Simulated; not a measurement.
# AlSi27C28: the cost of one run

Computed with an electronic-structure code (DFT PBE, scalar-relativistic, plane waves, PAW, unless a step's input says otherwise).

2 further runs of the same task are left out: 2 set aside as unsound or not needed.

**1. The starting structure**

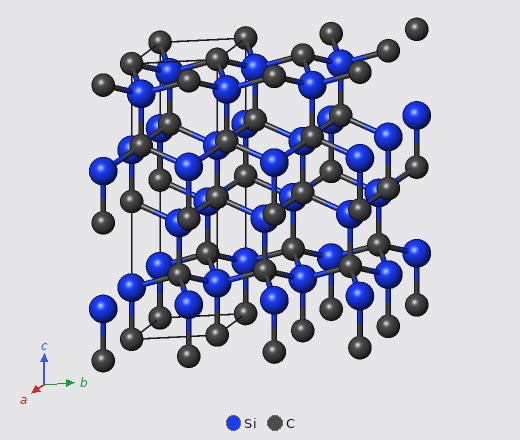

The starting structure, seen slightly off an axis (silicon blue, carbon dark grey). 2×3×1 cells are drawn. Atoms on the faces are drawn again on the opposite ones.

As a file:

```
Si C
1.0
     3.09412    0.00000    0.00000
    -1.54706    2.67959    0.00000
     0.00000    0.00000   10.12934
Si C
4 4
Direct
  0.66667 0.33333 0.93784
  0.33333 0.66667 0.43784
  0.00000 0.00000 0.68790
  0.00000 0.00000 0.18790
  0.66667 0.33333 0.74981
  0.33333 0.66667 0.24981
  0.00000 0.00000 0.50045
  0.00000 0.00000 0.00045
```

It goes back to an entry of the Materials Project.

It is the result of an earlier relaxation at this level (volume 10.50 Å³/atom; gap on the mesh: 2.22 eV).

The host's static dielectric tensor, from an earlier linear-response run, has a mean of 10.57.

The perfect supercell (rows -1 2 0; 3 1 0; 0 0 -1 in vectors of this cell) comes from an earlier run at this level (56 atoms, E(σ→0) -24840.4937 eV, gap 2.22 eV on its own mesh).

**2. The defect cell**

The atom at (0.048, 0.238, 0.062) of the supercell is replaced. A small random displacement (spread 0.05 Å) lets the symmetry of the site break. Its neighbours are 3 C at 1.90 Å, 1 C at 1.91 Å.

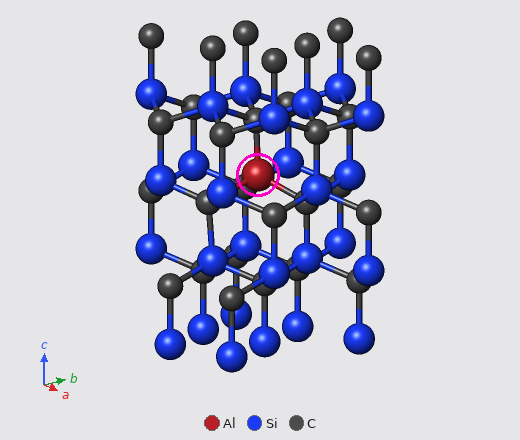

The defect cell at the start, seen slightly off an axis (aluminium red, silicon blue, carbon dark grey). The defect atom is ringed. Each atom of the cell is drawn once, in a box centred on the defect.

**3. Relaxing the defect, charge 0**

File input.yaml:

```yaml
crystal:
  lattice:
    - [-6.1882403623, 5.3591733586, 0.0]
    - [7.735300453, 2.6795866792, 0.0]
    - [0.0, 0.0, -10.1293391981]
  atoms:
    - { symbol: Al, position: [0.0583241112, 0.2504109412, 0.0716678662], spin: 0.2 }
    - { symbol: Si, position: [0.4761904762, 0.380952381, 0.0621558122] }
    - { symbol: Si, position: [0.9047619048, 0.5238095238, 0.0621558122] }
    - { symbol: Si, position: [0.3333333333, 0.6666666667, 0.0621558122] }
    - { symbol: Si, position: [0.7619047619, 0.8095238095, 0.0621558122] }
    - { symbol: Si, position: [0.1904761905, 0.9523809524, 0.0621558122] }
    - { symbol: Si, position: [0.619047619, 0.0952380952, 0.0621558122] }
    - { symbol: Si, position: [0.2380952381, 0.1904761905, 0.5621558122] }
    - { symbol: Si, position: [0.6666666667, 0.3333333333, 0.5621558122] }
    - { symbol: Si, position: [0.0952380952, 0.4761904762, 0.5621558122] }
    - { symbol: Si, position: [0.5238095238, 0.619047619, 0.5621558122] }
    - { symbol: Si, position: [0.9523809524, 0.7619047619, 0.5621558122] }
    - { symbol: Si, position: [0.380952381, 0.9047619048, 0.5621558122] }
    - { symbol: Si, position: [0.8095238095, 0.0476190476, 0.5621558122] }
    - { symbol: Si, position: [1.0, 0.0, 0.3121004435] }
    - { symbol: Si, position: [0.4285714286, 0.1428571429, 0.3121004435] }
    - { symbol: Si, position: [0.8571428571, 0.2857142857, 0.3121004435] }
    - { symbol: Si, position: [0.2857142857, 0.4285714286, 0.3121004435] }
    - { symbol: Si, position: [0.7142857143, 0.5714285714, 0.3121004435] }
    - { symbol: Si, position: [0.1428571429, 0.7142857143, 0.3121004435] }
    - { symbol: Si, position: [0.5714285714, 0.8571428571, 0.3121004435] }
    - { symbol: Si, position: [1.0, 0.0, 0.8121004435] }
    - { symbol: Si, position: [0.4285714286, 0.1428571429, 0.8121004435] }
    - { symbol: Si, position: [0.8571428571, 0.2857142857, 0.8121004435] }
    - { symbol: Si, position: [0.2857142857, 0.4285714286, 0.8121004435] }
    - { symbol: Si, position: [0.7142857143, 0.5714285714, 0.8121004435] }
    - { symbol: Si, position: [0.1428571429, 0.7142857143, 0.8121004435] }
    - { symbol: Si, position: [0.5714285714, 0.8571428571, 0.8121004435] }
    - { symbol: C, position: [0.0514185401, 0.2414695001, 0.2475810784], spin: 0.2 }
    - { symbol: C, position: [0.4761904762, 0.380952381, 0.2501925541] }
    - { symbol: C, position: [0.9047619048, 0.5238095238, 0.2501925541] }
    - { symbol: C, position: [0.3333333333, 0.6666666667, 0.2501925541] }
    - { symbol: C, position: [0.7619047619, 0.8095238095, 0.2501925541] }
    - { symbol: C, position: [0.1904761905, 0.9523809524, 0.2501925541] }
    - { symbol: C, position: [0.619047619, 0.0952380952, 0.2501925541] }
    - { symbol: C, position: [0.2380952381, 0.1904761905, 0.7501925541] }
    - { symbol: C, position: [0.6666666667, 0.3333333333, 0.7501925541] }
    - { symbol: C, position: [0.0952380952, 0.4761904762, 0.7501925541] }
    - { symbol: C, position: [0.5238095238, 0.619047619, 0.7501925541] }
    - { symbol: C, position: [0.9523809524, 0.7619047619, 0.7501925541] }
    - { symbol: C, position: [0.380952381, 0.9047619048, 0.7501925541] }
    - { symbol: C, position: [0.8095238095, 0.0476190476, 0.7501925541] }
    - { symbol: C, position: [0.2857142857, 0.4285714286, 0.4995521901] }
    - { symbol: C, position: [0.7142857143, 0.5714285714, 0.4995521901] }
    - { symbol: C, position: [0.1428571429, 0.7142857143, 0.4995521901] }
    - { symbol: C, position: [0.5714285714, 0.8571428571, 0.4995521901] }
    - { symbol: C, position: [0.0, 0.0, 0.4995521901] }
    - { symbol: C, position: [0.4285714286, 0.1428571429, 0.4995521901] }
    - { symbol: C, position: [0.8571428571, 0.2857142857, 0.4995521901] }
    - { symbol: C, position: [0.2939065801, 0.4197959005, 0.9960635787], spin: 0.2 }
    - { symbol: C, position: [0.7142857143, 0.5714285714, 0.9995521901] }
    - { symbol: C, position: [0.1428571429, 0.7142857143, 0.9995521901] }
    - { symbol: C, position: [0.5714285714, 0.8571428571, 0.9995521901] }
    - { symbol: C, position: [-0.0185468952, -0.0163126668, 1.001842911], spin: 0.2 }
    - { symbol: C, position: [0.4285714286, 0.1428571429, 0.9995521901] }
    - { symbol: C, position: [0.8504452325, 0.2845122042, 1.002091125], spin: 0.2 }
  host:
    lattice:
      - [3.0941201812, 0.0, 0.0]
      - [-1.5470600906, 2.6795866793, 0.0]
      - [0.0, 0.0, 10.1293391981]
    atoms:
      - { symbol: Si, position: [0.6666666667, 0.3333333333, 0.9378441878] }
      - { symbol: Si, position: [0.3333333333, 0.6666666667, 0.4378441878] }
      - { symbol: Si, position: [0.0, 0.0, 0.6878995565] }
      - { symbol: Si, position: [0.0, 0.0, 0.1878995565] }
      - { symbol: C, position: [0.6666666667, 0.3333333333, 0.7498074459] }
      - { symbol: C, position: [0.3333333333, 0.6666666667, 0.2498074459] }
      - { symbol: C, position: [0.0, 0.0, 0.5004478099] }
      - { symbol: C, position: [0.0, 0.0, 0.0004478099] }
basis:
  ecutwfc: 420
  xc_grid: 2
kpoints:
  mp_grid: { grid: [2, 2, 2], shift: [0.0, 0.0, 0.0] }
hamiltonian:
  xc: pbe
scf:
  occupations: { method: gaussian, width: 0.01 }
output:
  forces: true
  stress: false
  eigenvalues: true
  populations: true
  charged_corrections:
    defect_position: [0.04761905, 0.23809524, 0.06215581]
    epsilon: [[10.3429, 0.0, 0.0], [0.0, 10.3429, 0.0], [0.0, 0.0, 11.0254]]
magnetization:
  spin_polarized: true
relax:
  adjacent_minimum: "off"
  f_tol: 0.025
  max_steps: 60
```

Command:

```bash
$ dft run input.yaml --threads 4 --pin off --max-ram 10240MiB --backend cpu --events-out ev --progress --plain --runs-dir out
```

Q: Estimate wall time and peak memory on 4 threads of Intel Xeon Platinum 8259CL at 2.50GHz (Skylake/Cascade Lake), shared host.

About 3.3 min, with a peak of 3.2 GiB.
